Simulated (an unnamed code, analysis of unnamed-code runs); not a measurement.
**V_H in monolayer AlHO2: energy, spin and levels**

Question: what does V_H cost in monolayer AlHO2, which spin state does it take, and where do its states lie against the vacuum level? Model: a cell of 96 host atoms with 1 H taken out, with vacuum above and below.

Main program and level: unnamed code; plane-wave PAW DFT, PBEsol; supercells relaxed in a periodic cell with vacuum, the primitive cell and the final single points with the Coulomb interaction cut along the normal.

### Step 1. The starting structure

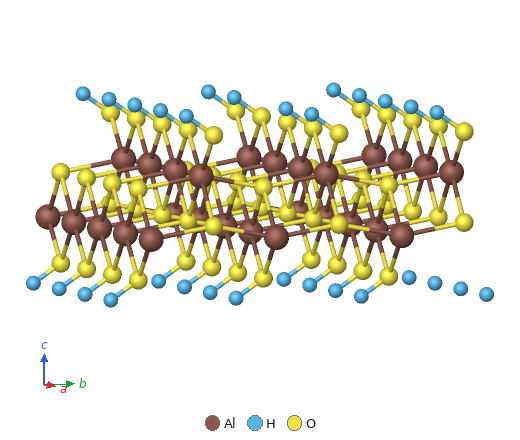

The cell as given, from the side, with the c axis up (aluminium brown, hydrogen blue, oxygen yellow). Bonds to atoms that aren't drawn are left out. Some periodic images of atoms are drawn too.

The cell holds 95 atoms: 24 Al, 23 H and 48 O. Its edges and angles: a = 11.525 Å, b = 10.978 Å, c = 37.000 Å, α = 90.0°, β = 90.0°, γ = 90.0°. It derives from AlHO2 (AlHO2 monolayer (from Cmc2_1)), repeated 4×3×1. Vacuum lies along c. Nearest the centre at fractional (0.500, 0.437, 0.571): O37 at 0.97 Å, Al34 at 2.43 Å, Al57 at 2.43 Å, O38 at 2.77 Å, O62 at 2.77 Å, H58 at 2.88 Å, H11 at 2.88 Å, O30 at 2.91 Å.

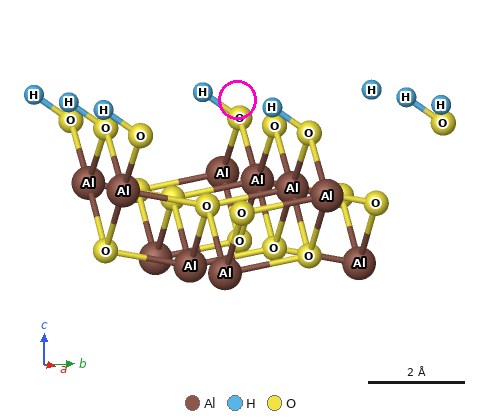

The atoms within 5 Å of the centre. A ring marks the centre wherever it is empty. Bonds to atoms that aren't drawn are left out.

The cell's shortest repeat is 11.0 Å.

### Step 2. The perfect sheet

One layer is cut from the bulk crystal and relaxed, atoms and in-plane cell, with the Coulomb interaction cut along the normal so that the layer doesn't feel its images.

The input, cell/input.yaml:

```yaml
crystal:
  lattice:
    - [2.876, 0.0, 0.0]
    - [0.0, 3.709, 0.0]
    - [0.0, 0.0, 29.625504]
  atoms:
    - { symbol: Al, position: [0.0, 0.0, 0.4724837] }
    - { symbol: Al, position: [0.5, 0.5, 0.5275163] }
    - { symbol: H, position: [1.0, 0.3696, 0.5949436] }
    - { symbol: H, position: [0.5, 0.8696, 0.4050564] }
    - { symbol: O, position: [1.0, 0.5187, 0.4834324] }
    - { symbol: O, position: [1.0, 0.5156, 0.5694931] }
    - { symbol: O, position: [0.5, 0.0187, 0.5165676] }
    - { symbol: O, position: [0.5, 0.0156, 0.4305069] }
  periodic: [true, true, false]
basis:
  ecutwfc: 420
  xc_grid: 2
hamiltonian:
  xc: pbesol
kpoints:
  mp_grid: { grid: [11, 9, 1] }
scf:
  occupations: { method: fermi_dirac, width: 0.02 }
  max_iter: 80
relax:
  f_tol: 0.005
  max_steps: 60
  cell: {}
output:
  forces: true
checkpoint:
  write: "../cell.run"
  compress: false
  write_wavefunctions: false
  write_every: 100000
```

Command:

```
$ dft run input.yaml --threads 4 --pin off --max-ram 15073MiB --backend cpu --events-out ev --progress --plain --runs-dir out
```

Numbers of over 12 decimals in the logs are rounded to 6 here.

The program printed:

```text
[... repeated set-up lines and file paths are left out, and long positions are rounded to six places ...]
Warning: crystal.periodic: the lattice vector that does not repeat stood 0.000° off the slab's normal, 29.626 Å along it as the deck builds it. [...]
crystal.periodic: the lattice vector that does not repeat stood 0.000° off the slab's normal, 29.626 Å along it as the deck builds it. [...]
Engine: dft, aarch64-unknown-linux-gnu
Pseudopotentials: kind: paw
Pseudopotential: Al, paw, valence charge 3, recommended cutoff 420 eV (normal), Al.paw
Pseudopotential: H, paw, valence charge 1, recommended cutoff 420 eV (normal), H.paw
Pseudopotential: O, paw, valence charge 6, recommended cutoff 420 eV (normal), O.paw
Functional definition: PBEsol
  exchange = pbesol_x
  correlation = pbesol_c
Crystal: 8 atoms, lattice volume = 373.892 Å³
Basis set: ecut = 420 eV, 7305 PW (Γ), exchange–correlation on 40×50×480 points (8 copies of the dense FFT grid, shifted against one another)
Bands: 24, of which v1, the nominal top of the filled ones, is band 16 counted from 1 (15 counted from 0)
Symmetry: 4 space group operations
Space group: Pmn21 (ITA 31), of the structure as read, at distance tolerance 7.2e-5 Å
k-points: 30 of 99 (time reversal used)
Non-local potential: Al, projectors of the file, l = 0: 2, l = 1: 2, l = 2: 1
Non-local potential: H, projectors of the file, l = 0: 2, l = 1: 1
Non-local potential: O, projectors of the file, l = 0: 2, l = 1: 2, l = 2: 1
PAW form: soft (Blöchl's): semilocal exchange-correlation on the pseudo side does not see the compensation charge
PAW frozen core: Al, regenerated for the run's functional, and the local potential with it (the file was generated under x = pbe(κ = 0.804, μ = 0.219515), c = pbe(β = 0.066725))
PAW frozen core: O, regenerated for the run's functional, and the local potential with it (the file was generated under x = pbe(κ = 0.804, μ = 0.219515), c = pbe(β = 0.066725))
PAW one-centre angular grid: Al, 110 points (default); XC on 64 Gauss nodes
PAW one-centre angular grid: H, 110 points (default); XC on 64 Gauss nodes
PAW one-centre angular grid: O, 110 points (default); XC on 64 Gauss nodes
Initial density: superposition of atomic densities (neutral atoms: chi_scale 0, normalization atom), corrected by the library's trained network
Initial wavefunctions: pseudopotential atomic-orbital guess
Functional: x = pbesol(κ = 0.804, μ = 0.123457), c = pbesol(β = 0.046)
SCF iter   1: F=—  HF=-3331.756583 eV  |F-HF|=—  |Δ(HF+E_count)|=         —  Δρ=4.99e-3  dr2=7.33e-2  ethr=1.77e-3  ⟨swp⟩=12.4  Hψ=5691  notcnv=0  defer=5
[...]
relax step  12: F+E_penalty+E_count = -3331.97344297 eV  Δ(F+E_penalty+E_count) = +2.359e-4 eV  max|allowed force component| = 1.742e-3 eV/Å  Δτ_max = 0.0000 Å  P = -0.006 N/m  Ω = 369.566 Å³  fix = [c, alpha, beta]  reactions: c +0.000 N/m  stress off target by 2.06e-2 N/m on what of the cell is left free  SCF on the basis re-selected at this cell (its energy is not comparable with the rows above)  (5 SCF iters)
basis re-selected at this cell: Δ(F+E_penalty+E_count) = +2.359e-4 eV, ΔP = -0.002 N/m vs the last step (what re-selecting the basis moved, of the pressure what is left beyond the Pulay correction that the steps carried, after the strain that the cell walked [...]
SCF converged after 5 iterations
Free energy (F): -3331.973443 eV
Harris-Foulkes:  -3331.973443 eV  (|F-HF|=1.50e-11)
Internal energy: -3331.973443 eV  (E = F + TS)
E sigma→0 (E₀):  -3331.973443 eV
Fermi energy:    -3.535219 eV
--- Per-component energies (eV) ---
  E_band       = -404.570994
  E_kinetic    = 790.874852
  E_local      = -62832.916900  (includes V_loc(G=0)·N_el)
  E_nonlocal   = 215.250286
  E_hartree    = 31018.580997
  E_xc         = -391.886102
  E_vxc        = -460.563482  (∫ρ·V_xc dr)
  E_paw        = -1522.503489  (= ΣΔE_a)
  E_vpaw       = -154.385327  (= ΣTr[D̂ρ^β])
  E_aug_tail   = 0.007618  (compensation charges beyond the density's cutoff)
  E_ewald      = 29390.439866
  E_core_change = 0.179430  (= ΣΔE_core)
  E_smearing   = -0.000000  (= −TS)
  E_closure    = -0.000000  (closes the sum)
  Σ components = -3331.973443   (vs F -3331.973443, Δ=0.00e0)
--- Forces (eV/Å), atoms counted from 1 ---
  atom   1  Al    -0.00000000    -0.00024180     0.00048856
  atom   2  Al    -0.00000000    -0.00024180    -0.00048856
  atom   3  H     -0.00000000     0.00017469    -0.00040406
  atom   4  H     -0.00000000     0.00017469     0.00040406
  atom   5  O     -0.00000000     0.00021450     0.00174239
  atom   6  O     -0.00000000    -0.00015269     0.00162045
  atom   7  O     -0.00000000     0.00021450    -0.00174239
  atom   8  O     -0.00000000    -0.00015269    -0.00162045
  max |Σ_I F_I| component: 1.06e-5 eV/Å
--- 2D stress c σ (N/m, compression-positive) ---
        0.008480      -0.000000       0.000000
       -0.000000      -0.020602      -0.000000
        0.000000       0.000000       0.000000
  P = ½ c Tr σ = -0.0061 N/m
--- Relaxed structure (10 steps of the walk, 10 accepted, 2 SCFs on fresh bases) ---
  F+E_penalty+E_count = -3331.97344297 eV   max|allowed force component| = 1.742e-3 eV/Å   (the final SCF, on the basis selected at the relaxed cell)
  cell:  # Å, volume = 369.5658 Å³
    - [2.881186, 0.0, 0.0]
    - [0.0, 3.659485, 0.0]
    - [0.0, 0.0, 35.051008]
  atoms:
    - { symbol: Al, position: [0, 0.031383, 0.398546] }
    - { symbol: Al, position: [0.500000, 0.531383, 0.446665] }
    - { symbol: H, position: [1.000000, 0.311994, 0.497591] }
    - { symbol: H, position: [0.500000, 0.811994, 0.347620] }
    - { symbol: O, position: [1.000000, 0.529770, 0.408378] }
    - { symbol: O, position: [1.000000, 0.530754, 0.481840] }
    - { symbol: O, position: [0.500000, 0.029770, 0.436834] }
    - { symbol: O, position: [0.500000, 0.030754, 0.363371] }
```

The job ended after 60 s (4 threads of Arm Neoverse V1, shared host; peak memory 0.69 GiB).

The in-plane vectors went from 2.876 and 3.709 Å, as in the bulk, to 2.881 and 3.659 Å; the layer is 5.26 Å thick between its outer atoms.

### Step 3. Does the sheet stay flat and symmetric?

The defect-free supercell is relaxed from atoms displaced by 0.08 Å at random. A buckling or a charge-density wave of the sheet itself would otherwise be counted to the defect.

The input, pristine.relax/input.yaml:

```yaml
crystal:
  lattice:
    - [11.5247444267, 0.0, 0.0]
    - [0.0, 10.9784558301, 0.0]
    - [0.0, 0.0, 17.0]
  atoms:
    - { symbol: Al, position: [0.0, 0.0104609723, 0.4503940152] }
    - { symbol: Al, position: [0.125, 0.1771276389, 0.5496059848] }
    - { symbol: H, position: [0.25, 0.103997873, 0.654607087] }
    - { symbol: H, position: [0.125, 0.2706645397, 0.345392913] }
[... 86 atom lines left out ...]
    - { symbol: H, position: [1.0, 0.7706645397, 0.654607087] }
    - { symbol: H, position: [0.875, 0.9373312064, 0.345392913] }
    - { symbol: O, position: [1.0, 0.8432565146, 0.4706643996] }
    - { symbol: O, position: [1.0, 0.8435846402, 0.62213146] }
    - { symbol: O, position: [0.875, 0.6765898479, 0.5293356004] }
    - { symbol: O, position: [0.875, 0.6769179735, 0.37786854] }
basis:
  ecutwfc: 420
  xc_grid: 2
hamiltonian:
  xc: pbesol
kpoints:
  mp_grid: { grid: [1, 1, 1] }
scf:
  occupations: { method: fermi_dirac, width: 0.01 }
  max_iter: 80
output:
  forces: true
relax:
  f_tol: 0.015
  max_steps: 100
  random_displacement: { amplitude: 0.08, seed: 4727 }
```

The program printed:

```text
[...]
Crystal: 96 atoms, lattice volume = 2150.906 Å³
Basis set: ecut = 420 eV, 42035 PW (Γ), exchange–correlation on 160×150×240 points (8 copies of the dense FFT grid, shifted against one another)
Bands: 288, of which v1, the nominal top of the filled ones, is band 192 counted from 1 (191 counted from 0)
Symmetry: 1 space group operations
k-points: 1
[...]
SCF iter   1: F=—  HF=-39977.334165 eV  |F-HF|=—  |Δ(HF+E_count)|=         —  Δρ=7.44e-3  dr2=8.90e-1  ethr=1.77e-3  ⟨swp⟩=7.0  Hψ=1367  notcnv=0  defer=81
[...]
SCF iter   6: F=-39977.072258 eV  HF=-39977.072254 eV  |F-HF|=3.74e-6  |Δ(HF+E_count)|=   2.34e-5  Δρ=1.64e-5  dr2=3.26e-6  ethr=1.46e-9  ⟨swp⟩=4.0  Hψ=1184  notcnv=0
SCF 1 converged in 6 iterations: F = -39977.072258 eV  dr2 = 3.26e-6
[...]
- { symbol: H, position: [0.249117, 0.770920, 0.653973] }
    - { symbol: H, position: [0.124531, 0.937536, 0.345340] }
[...]
- { symbol: Al, position: [0.249452, 0.011053, 0.450013] }
    - { symbol: Al, position: [0.374399, 0.177739, 0.549089] }
    - { symbol: H, position: [0.499302, 0.103497, 0.653340] }
    - { symbol: H, position: [0.374421, 0.271565, 0.344891] }
[...]
- { symbol: Al, position: [0.749415, 0.344388, 0.449949] }
    - { symbol: Al, position: [0.874396, 0.511055, 0.549050] }
    - { symbol: H, position: [0.999254, 0.436746, 0.653362] }
    - { symbol: H, position: [0.874338, 0.603925, 0.345452] }
[...]
- { symbol: Al, position: [0.749418, 0.677771, 0.450003] }
    - { symbol: Al, position: [0.874447, 0.844388, 0.549141] }
    - { symbol: H, position: [0.999429, 0.770159, 0.653500] }
    - { symbol: H, position: [0.874535, 0.938116, 0.344973] }
    - { symbol: O, position: [0.999419, 0.843804, 0.470232] }
    - { symbol: O, position: [0.999398, 0.843778, 0.621669] }
    - { symbol: O, position: [0.874423, 0.677140, 0.528935] }
    - { symbol: O, position: [0.874357, 0.677347, 0.377469] }
[key lines of the parts left out:]
SCF converged after 4 iterations
Free energy (F): -39983.587621 eV
Fermi energy:    0.331839 eV
```

Wall time 58 s (4 threads); peak memory 2 GiB; 3.8 min of CPU time.

At the zone centre alone the symmetric supercell lies within 1 meV an atom of the primitive cell's dense mesh.

It returns to the energy of the symmetric cell, so the symmetric sheet is kept as the host.

### Step 4. Band edges against the vacuum level

With the interaction cut along the normal, the potential far from the sheet is the zero of energy, so band edges and defect states of different cells share one scale, as long as a cell has no dipole along the normal.

The input, host/input.yaml:

```yaml
crystal:
  lattice:
    - [2.8811861067, 0.0, 0.0]
    - [0.0, 3.6594852767, 0.0]
    - [0.0, 0.0, 37.0]
  atoms:
    - { symbol: Al, position: [0.0, 0.0313829168, 0.477208061] }
    - { symbol: Al, position: [0.5, 0.5313829168, 0.522791939] }
    - { symbol: H, position: [1.0, 0.3119936191, 0.5710356886] }
    - { symbol: H, position: [0.5, 0.8119936191, 0.4289643114] }
    - { symbol: O, position: [1.0, 0.5297695437, 0.4865214809] }
    - { symbol: O, position: [1.0, 0.5307539205, 0.5561144546] }
    - { symbol: O, position: [0.5, 0.0297695437, 0.5134785191] }
    - { symbol: O, position: [0.5, 0.0307539205, 0.4438855454] }
  periodic: [true, true, false]
basis:
  ecutwfc: 420
  xc_grid: 2
hamiltonian:
  xc: pbesol
kpoints:
  mp_grid: { grid: [4, 3, 1] }
  band_path: { path: [VBM, CBM], npoints: 1 }
scf:
  occupations: { method: fixed }
  max_iter: 80
output:
  forces: true
  eigenvalues: true
  write_potential: true
  volumetric_format: npy
```

The program printed:

```text
[...]
Crystal: 8 atoms, lattice volume = 390.115 Å³
Basis set: ecut = 420 eV, 7567 PW (Γ), exchange–correlation on 40×50×500 points (8 copies of the dense FFT grid, shifted against one another)
Bands: 24, of which v1, the nominal top of the filled ones, is band 16 counted from 1 (15 counted from 0)
Symmetry: 4 space group operations
[...]
k-points: 6 of 12 (time reversal used)
[...]
SCF iter   1: F=—  HF=-3331.986970 eV  |F-HF|=—  |Δ(HF+E_count)|=         —  Δρ=5.00e-3  dr2=7.22e-2  ethr=1.77e-3  ⟨swp⟩=7.8  Hψ=797  notcnv=0  defer=36
[...]
SCF iter   7: F=-3331.966084 eV  HF=-3331.966084 eV  |F-HF|=4.67e-8  |Δ(HF+E_count)|=   4.58e-8  Δρ=2.42e-6  dr2=1.32e-8  ethr=3.13e-10  ⟨swp⟩=31.3  Hψ=1962  notcnv=0
SCF 1 converged in 7 iterations: F = -3331.966084 eV  dr2 = 1.32e-8
[...]
NSCF: frozen V_eff on 16 k-points
[...]
WARN: The output density's exchange-correlation potential varies sharply where the density is thin. Do not read a vacuum level from v_tot or v_xc, or from such a field of the output density. [...]
SCF converged after 7 iterations
Free energy (F): -3331.966084 eV
[...]
Internal energy: -3331.966084 eV  (E = F + TS)
E sigma→0 (E₀):  -3331.966084 eV
Fermi energy:    -5.709143 eV
[...]
--- Forces (eV/Å), atoms counted from 1 ---
  atom   1  Al     0.00000000    -0.00030733    -0.00082498
  atom   2  Al     0.00000000    -0.00030733     0.00082498
  atom   3  H      0.00000000     0.00144997    -0.00156921
  atom   4  H      0.00000000     0.00144997     0.00156921
  atom   5  O      0.00000000     0.00066639     0.00238240
  atom   6  O      0.00000000    -0.00179626    -0.00276017
  atom   7  O      0.00000000     0.00066639    -0.00238240
  atom   8  O      0.00000000    -0.00179626     0.00276017
  max |Σ_I F_I| component: 2.55e-5 eV/Å
--- Band table (eV; the first three rows and the last of 6) ---
[...]
[... further k-points left out ...]
  ° read free of the cell's end (the report's vacuum.weakly_bound_levels)
```

Elapsed: 8 s, on 4 threads; peak memory 0.56 GiB.

The band edges were searched for over the zone, on the density of this mesh. The valence top lies 5.71 eV and the conduction bottom 1.36 eV below the vacuum level: a gap of 4.35 eV.

(Continued in part 2 of 3.)

[Logs are printed without paths, hosts, clocks, repeated set-up lines and the standing remarks that a program may print on its own settings, such as how far it seeks lower states.]

[Hosts, paths, dates, database ids (printed as entryN), source tags and the programs' standing remarks are cut or masked in the printed files.]

[Maps of the electrostatic potential energy from the unnamed code leave out the sawtooth potential of an applied field or a dipole correction, so their vacuum need not be flat.]
